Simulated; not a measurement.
# LaReN3 (Pm-3m): one cell, many starting occupations, part 3 of 3

Task: map the metastable states of LaReN3 (Pm-3m) by varying the start. Cell and atoms stay fixed.

DFT LDA+U (U_eff = 6 eV on Re d), plane waves, PAW, no spin–orbit coupling unless a run says so. Earlier steps stand in the parts before.

## (5) Random orbitals: fully mixed, first filling

input.yaml reads:

```yaml
crystal:
  lattice:
    - [3.95489326, 0.0, 0.0]
    - [0.0, 3.95489326, 0.0]
    - [0.0, 0.0, 3.95489326]
  atoms:
    - { symbol: La, position: [0.0, 0.0, 0.0] }
    - { symbol: "N", position: [0.0, 0.5, 0.5] }
    - { symbol: "N", position: [0.5, 0.0, 0.5] }
    - { symbol: "N", position: [0.5, 0.5, 0.0] }
    - { symbol: Re, position: [0.5, 0.5, 0.5], spin: 1.0 }
basis:
  ecutwfc: 420
  ecutrho_ratio: 4
kpoints:
  mp_grid: { grid: [5, 5, 5] }
hamiltonian:
  xc: lda
  hubbard:
    sites:
      - { site: 4, l: d, u_eff: 6.0, starting_ns: [{ spin: up, occupation_matrix: s4up }, { spin: down, occupation_matrix: s4down }] }
    occupation_matrices:
      s4up:
        matrix:
          - [0.14294, -0.06488, -0.22197, -0.21172, 0.05805]
          - [-0.06488, 0.05424, 0.11715, 0.11174, -0.03064]
          - [-0.22197, 0.11715, 0.42077, 0.38228, -0.10482]
          - [-0.21172, 0.11174, 0.38228, 0.38463, -0.09998]
          - [0.05805, -0.03064, -0.10482, -0.09998, 0.04741]
      s4down:
        matrix:
          - [0.02, 0.0, 0.0, 0.0, 0.0]
          - [0.0, 0.02, 0.0, 0.0, 0.0]
          - [0.0, 0.0, 0.02, 0.0, 0.0]
          - [0.0, 0.0, 0.0, 0.02, 0.0]
          - [0.0, 0.0, 0.0, 0.0, 0.02]
    ns_hold: { iters: 12 }
scf:
  occupations: { method: gaussian, width: 0.05 }
  lower_state_search: "off"
  max_iter: 150
output:
  forces: true
  stress: true
  eigenvalues: true
  populations: true
  hubbard: { sites: [{ site: 4, l: d }] }
  write_density: true
  write_potential: true
  elf: true
  volumetric_format: npy
magnetization:
  spin_polarized: true
```

The typed matrices are held for 12 cycles.

Run with:

```bash
$ dft run input.yaml --threads 4 --pin off --max-ram 6144MiB --backend cpu --events-out ev --progress --plain --runs-dir out
```

The program printed, cut to the lines that bear on the results:

```text
Warning: crystal.symmetry: narrowed to the stabiliser of the occupation matrices — unitary ops 48 → 2; lowered by the specified shell (site 4, l: d); largest admitted image defect 2.2e-16, smallest excluded 1.2e-2 — at a splitting's scale: the group the occupation matrices' own texture admits
Warning: RAYON_NUM_THREADS=4 ignored (pool sized by the plan → 4); use --threads N
La: projections on atomic orbitals take those of the free atom [Kr 4d10] 4f0 5s2 5p6 5d1 6s2, of charge +0.00 (hamiltonian.pseudopotentials.projection_atoms); the dataset's partial waves leave at most 1.9e-5 of an orbital's norm unspanned inside its sphere
[...]
WARN: hamiltonian.hubbard: on 1 of 2 specified blocks the occupation matrix of this SCF's result fails the test of the specified filling. At site 4 ↑ (sites count from 0 in the list of atoms of the cell that this SCF solves) the least filled combination of the orbitals specified full has [...]
     4     Re     13.6232     0.6584
  spilling = 0.003751 (of n_electrons = 41.000000)
--- Occupation matrices: 1 shell (run DFT+U table (all-electron-ortho-atomic); ε = 1.10e-3) ---
  Re4 d_5D: site group Oh (m-3m)
  Re4 d_5D up     Tr n = 2.8889  λ = 0.470 0.470 0.650 0.650 0.650  [2× z2 0.50 (Eg 1.00) Eg(1.00) | 3× xz 0.33 (T2g 1.00) T2g(1.00)]
  Re4 d_5D dn     Tr n = 2.2336  λ = 0.437 0.437 0.437 0.461 0.461  [3× xz 0.33 (T2g 1.00) T2g(1.00) | 2× z2 0.50 (Eg 1.00) Eg(1.00)]
  specified occupation → Re4 d_5D up: matrix, ‖Δ‖_F = 1.2149, Tr Δ = -1.8389, displaced = 1.3405, d_λ = 1.1403; orbital distance = 1.0044
  specified occupation → Re4 d_5D dn: matrix, ‖Δ‖_F = 0.9545, Tr Δ = -2.1336, displaced = 1.0668, d_λ = 0.9545; orbital distance = 0.0000
  Tr n, λ and their labels are of the run-group-symmetrised matrices; stabiliser: 48 of 96 elements of G0×{1,Θ} (closed), max defect 1.1e-5 at τ = 2.3e-4
```

Run time: 16 s. Hardware: 4 threads of Arm Neoverse V2, shared host; peak memory 0.61 GiB.

Result: no gap, pressure -9.7 GPa, moments in spheres Re 0.36 μB, largest force component 0.00 eV/Å, 2 symmetry operations imposed. The program reports that the typed filling wasn't kept.

The shells' filling, with natural orbitals sorted by occupation:

```
         shell  channel  electrons  over 0.8  0.2 to 0.8  under 0.2
Re 5d (atom 5)       up       2.89         0           5          0
Re 5d (atom 5)     down       2.23         0           5          0
```

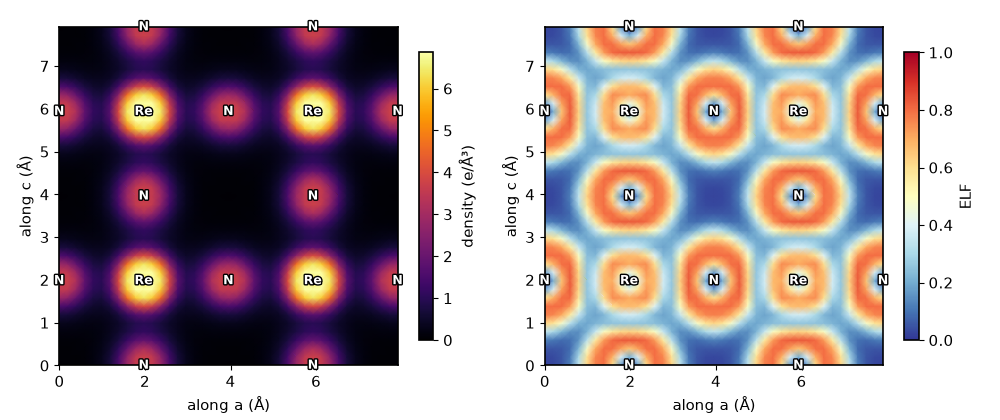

Density (left) and ELF (right) in a lattice plane of the grid's cell (edges 3.95 and 3.95 Å, at 0.500 of the third edge), which holds N and Re. Only atoms in the plane are labelled. Both are smooth fields of the valence electrons: close to the nuclei they are not physical.

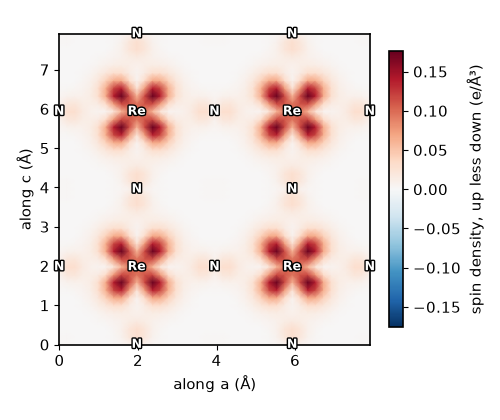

Spin density in a lattice plane of the grid's cell (edges 3.95 and 3.95 Å, at 0.500 of the third edge), which holds N and Re.

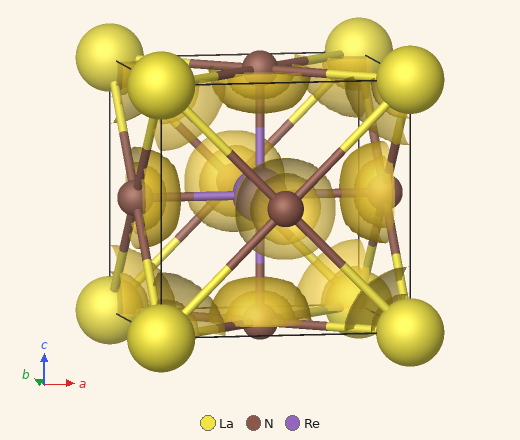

Surface of ELF = 0.77, drawn in one cell.

The highest ELF values outside the cores: 0.83 in the shell around N, 0.6 Å from N.

## (6) Random orbitals: drawn by pairs, first filling

Changes to input.yaml since step 5:

```diff
@@ -24,7 +24,7 @@
         matrix:
-          - [0.14294, -0.06488, -0.22197, -0.21172, 0.05805]
-          - [-0.06488, 0.05424, 0.11715, 0.11174, -0.03064]
-          - [-0.22197, 0.11715, 0.42077, 0.38228, -0.10482]
-          - [-0.21172, 0.11174, 0.38228, 0.38463, -0.09998]
-          - [0.05805, -0.03064, -0.10482, -0.09998, 0.04741]
+          - [0.02, 0.0, 0.0, 0.0, 0.0]
+          - [0.0, 0.25587, 0.0, 0.41042, 0.0]
+          - [0.0, 0.0, 0.02, 0.0, 0.0]
+          - [0.0, 0.41042, 0.0, 0.73413, 0.0]
+          - [0.0, 0.0, 0.0, 0.0, 0.02]
       s4down:
@@ -47,6 +47,2 @@
   hubbard: { sites: [{ site: 4, l: d }] }
-  write_density: true
-  write_potential: true
-  elf: true
-  volumetric_format: npy
 magnetization:
```

The typed matrices are held for 12 cycles.

Run with:

```bash
$ dft run input.yaml --threads 4 --pin off --max-ram 6144MiB --backend cpu --events-out ev --progress --plain --runs-dir out
```

The program printed, cut to the lines that bear on the results:

```text
Warning: crystal.symmetry: narrowed to the stabiliser of the occupation matrices — unitary ops 48 → 4; lowered by the specified shell (site 4, l: d); largest admitted image defect 2.2e-16, smallest excluded 4.1e-1 — at a splitting's scale: the group the occupation matrices' own texture admits
Warning: RAYON_NUM_THREADS=4 ignored (pool sized by the plan → 4); use --threads N
La: projections on atomic orbitals take those of the free atom [Kr 4d10] 4f0 5s2 5p6 5d1 6s2, of charge +0.00 (hamiltonian.pseudopotentials.projection_atoms); the dataset's partial waves leave at most 1.9e-5 of an orbital's norm unspanned inside its sphere
[...]
WARN: hamiltonian.hubbard: on 1 of 2 specified blocks the occupation matrix of this SCF's result fails the test of the specified filling. At site 4 ↑ (sites count from 0 in the list of atoms of the cell that this SCF solves) the least filled combination of the orbitals specified full has [...]
     4     Re     13.6232     0.6584
  spilling = 0.003751 (of n_electrons = 41.000000)
--- Occupation matrices: 1 shell (run DFT+U table (all-electron-ortho-atomic); ε = 8.44e-4) ---
  Re4 d_5D: site group Oh (m-3m)
  Re4 d_5D up     Tr n = 2.8889  λ = 0.470 0.470 0.650 0.650 0.650  [2× z2 0.50 (Eg 1.00) Eg(1.00) | 3× xz 0.33 (T2g 1.00) T2g(1.00)]
  Re4 d_5D dn     Tr n = 2.2336  λ = 0.437 0.437 0.437 0.461 0.461  [3× xz 0.33 (T2g 1.00) T2g(1.00) | 2× z2 0.50 (Eg 1.00) Eg(1.00)]
  specified occupation → Re4 d_5D up: matrix, ‖Δ‖_F = 1.2481, Tr Δ = -1.8389, displaced = 1.3808, d_λ = 1.1403; orbital distance = 1.0807
  specified occupation → Re4 d_5D dn: matrix, ‖Δ‖_F = 0.9545, Tr Δ = -2.1336, displaced = 1.0668, d_λ = 0.9545; orbital distance = 0.0000
  Tr n, λ and their labels are of the run-group-symmetrised matrices; stabiliser: 48 of 96 elements of G0×{1,Θ} (closed), max defect 7.9e-6 at τ = 1.8e-4
```

Wall time 9.9 s (4 threads of Arm Neoverse V2, shared host); peak memory 0.53 GiB.

Result: no gap, pressure -9.7 GPa, moments in spheres Re 0.36 μB, largest force component 0.00 eV/Å, 4 symmetry operations imposed. The program reports that the typed filling wasn't kept.

How the shells are filled (orbitals counted by the eigenvalues of the occupation matrices):

```
         shell  channel  electrons  over 0.8  0.2 to 0.8  under 0.2
Re 5d (atom 5)       up       2.89         0           5          0
Re 5d (atom 5)     down       2.23         0           5          0
```

## (7) From atoms, default search

input.yaml reads:

```yaml
crystal:
  lattice:
    - [3.95489326, 0.0, 0.0]
    - [0.0, 3.95489326, 0.0]
    - [0.0, 0.0, 3.95489326]
  atoms:
    - { symbol: La, position: [0.0, 0.0, 0.0] }
    - { symbol: "N", position: [0.0, 0.5, 0.5] }
    - { symbol: "N", position: [0.5, 0.0, 0.5] }
    - { symbol: "N", position: [0.5, 0.5, 0.0] }
    - { symbol: Re, position: [0.5, 0.5, 0.5], spin: 1.0 }
basis:
  ecutwfc: 420
  ecutrho_ratio: 4
kpoints:
  mp_grid: { grid: [5, 5, 5] }
hamiltonian:
  xc: lda
  hubbard: { sites: [{ site: 4, l: d, u_eff: 6.0 }] }
scf:
  occupations: { method: gaussian, width: 0.05 }
output:
  forces: true
  stress: true
  eigenvalues: true
  populations: true
  hubbard: { sites: [{ site: 4, l: d }] }
  write_density: true
  write_potential: true
  elf: true
  volumetric_format: npy
magnetization:
  spin_polarized: true
```

Run with:

```bash
$ dft run input.yaml --threads 4 --pin off --max-ram 6144MiB --backend cpu --events-out ev --progress --plain --runs-dir out
```

The program printed, cut to the lines that bear on the results:

```text
Warning: RAYON_NUM_THREADS=4 ignored (pool sized by the plan → 4); use --threads N
La: projections on atomic orbitals take those of the free atom [Kr 4d10] 4f0 5s2 5p6 5d1 6s2, of charge +0.00 (hamiltonian.pseudopotentials.projection_atoms); the dataset's partial waves leave at most 1.9e-5 of an orbital's norm unspanned inside its sphere
[...]
--- Occupation matrices: 1 shell (run DFT+U table (all-electron-ortho-atomic); ε = 1.18e-3) ---
  Re4 d_5D: site group Oh (m-3m)
  Re4 d_5D up     Tr n = 2.8889  λ = 0.470 0.470 0.650 0.650 0.650  [2× z2 0.50 (Eg 1.00) Eg(1.00) | 3× xz 0.33 (T2g 1.00) T2g(1.00)]
  Re4 d_5D dn     Tr n = 2.2335  λ = 0.437 0.437 0.437 0.461 0.461  [3× xz 0.33 (T2g 1.00) T2g(1.00) | 2× z2 0.50 (Eg 1.00) Eg(1.00)]
  Tr n, λ and their labels are of the run-group-symmetrised matrices; stabiliser: 48 of 96 elements of G0×{1,Θ} (closed), max defect 1.9e-15 at τ = 2.5e-4
```

Wall time 11 s (4 threads of Arm Neoverse V2, shared host); peak memory 0.52 GiB.

Result: no gap, pressure -9.7 GPa, moments in spheres Re 0.36 μB, largest force component 0.00 eV/Å, 48 symmetry operations imposed.

How the shells are filled (orbitals counted by the eigenvalues of the occupation matrices):

```
         shell  channel  electrons  over 0.8  0.2 to 0.8  under 0.2
Re 5d (atom 5)       up       2.89         0           5          0
Re 5d (atom 5)     down       2.23         0           5          0
```

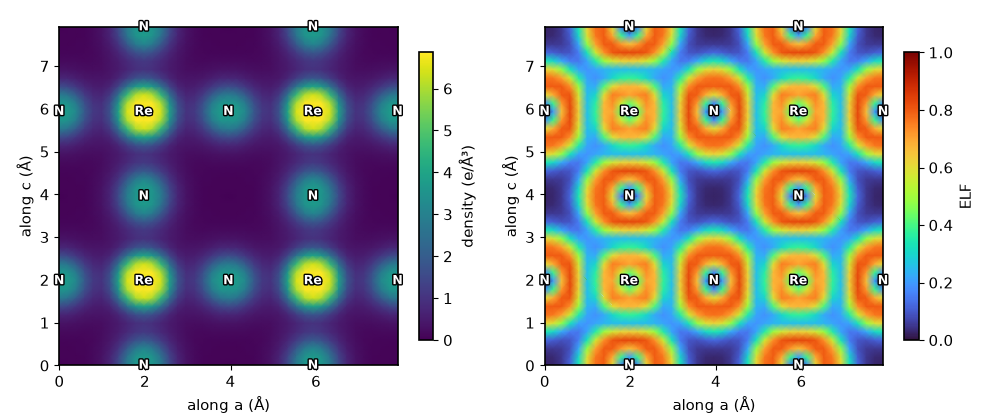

Density (left) and ELF (right) in a lattice plane of the grid's cell (edges 3.95 and 3.95 Å, at 0.500 of the third edge), which holds N and Re. Only atoms in the plane are labelled. Both are smooth fields of the valence electrons: close to the nuclei they are not physical.

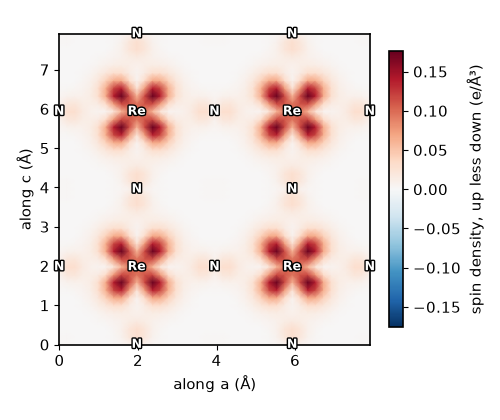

Spin density in a lattice plane of the grid's cell (edges 3.95 and 3.95 Å, at 0.500 of the third edge), which holds N and Re.

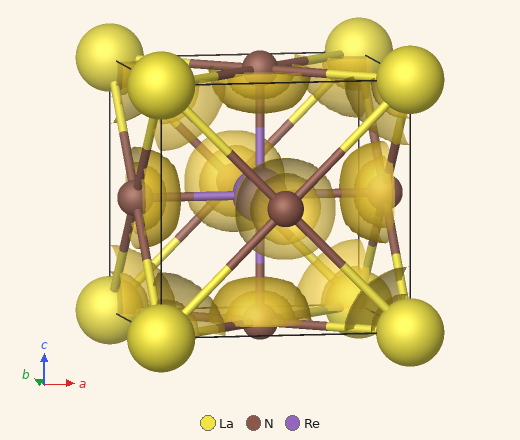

Surface of ELF = 0.77, drawn in one cell.

Outside the cores ELF peaks at 0.83 in the shell around N, 0.6 Å from N.

## (8) Results

The summary covers parts 1 to 3.

Energies count from the lowest free state and have the smearing extrapolated to zero.

| start | energy (meV/atom) | gap (eV) | pressure (GPa) | largest moment (μB) | SCF cycles | time |
| --- | --- | --- | --- | --- | --- | --- |
| from atoms, symmetry kept, no search | 0.0 | metal | -9.7 | 0.36 | 15 | 1.7 s |
| from atoms, default search | 0.0 | metal | -9.7 | 0.36 | 29 | 11 s |
| random orbitals: single harmonics, first filling | 0.0 | metal | -9.7 | 0.36 | 32 | 4.7 s |
| random orbitals: drawn by pairs, first filling | 0.0 | metal | -9.7 | 0.36 | 34 | 9.9 s |
| random orbitals: fully mixed, first filling | 0.0 | metal | -9.7 | 0.36 | 33 | 16 s |
| natural orbitals of the symmetric run, filled by rank | 0.0 | metal | -9.7 | 0.36 | 29 | 4.5 s |

The 6 free runs end within about 1 meV/atom of each other. The run with the program's default settings reaches the lowest one found. So large a U on a 4d or 5d shell is far over usual values; moments found here can be its artefacts. The lowest state found need not be the ground state, and the geometry wasn't relaxed for any of them. Spin–orbit coupling is left out.
